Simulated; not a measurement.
# Cu⁺ in [Ar] 3d10: an all-electron calculation

What are the levels of the copper ion Cu+, how large are its shells, and how does its energy divide?

Program: a radial shooting solver on a logarithmic mesh, Libxc functionals. Level of theory: scalar-relativistic Kohn-Sham, r2SCAN, spin-unpolarised, spherical densities, finite nucleus. These are calculated values, not measurements, unless marked.

### 1 Starting point

* element: copper (Z = 29)
* charge: +1
* electrons: 28
* configuration: [Ar] 3d10
* nuclear rms radius: 3.8823 fm

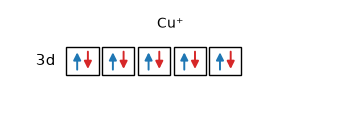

Occupation of the outer shells (arrows by Hund's rule).

### 2 Self-consistent calculation

Settings of this run:

```text
Z 29
configuration [Ar] 3d10
relativity scalar-relativistic
functional r2scan,r2scan
spin unpolarised
nucleus finite rms 3.8823 fm
c 137.035999084
```

Run with:

```console
$ python run_ks.py task.json out
```

The same process makes all the runs of this session.

**Question.** What will this run give?

The runs gave:

| quantity | value |
| --- | --- |
| total energy | -1654.80812 hartree |
| exchange-correlation share of it | 4.09 % |
| −T/E | 1.0149 |
| highest occupied level | 3d, -13.631 eV |
| most extended occupied level | 3d, <r> = 1.01 bohr |
| radius at density 0.001 e/bohr³ | 3.29 bohr |
| maxima of the radial density | 3 |
| ionisation energy, NIST | 20.292 (exp.) eV |

3 principal shells are occupied and 3 maxima appear in the radial density. −T/E is 1.015: with relativity the kinetic term as defined here no longer equals −E. Minus the highest eigenvalue, 13.631 eV, is 67 % of the tabulated ionisation energy (20.292 eV); the potential of a semilocal functional falls off too fast, so its top eigenvalue is too shallow. 

**Sources of the measured values.**

NIST reports: ionisation energy of Cu⁺ 20.2924 eV.

Cost: the run behind this took 0.1 s on one thread (processor not recorded).
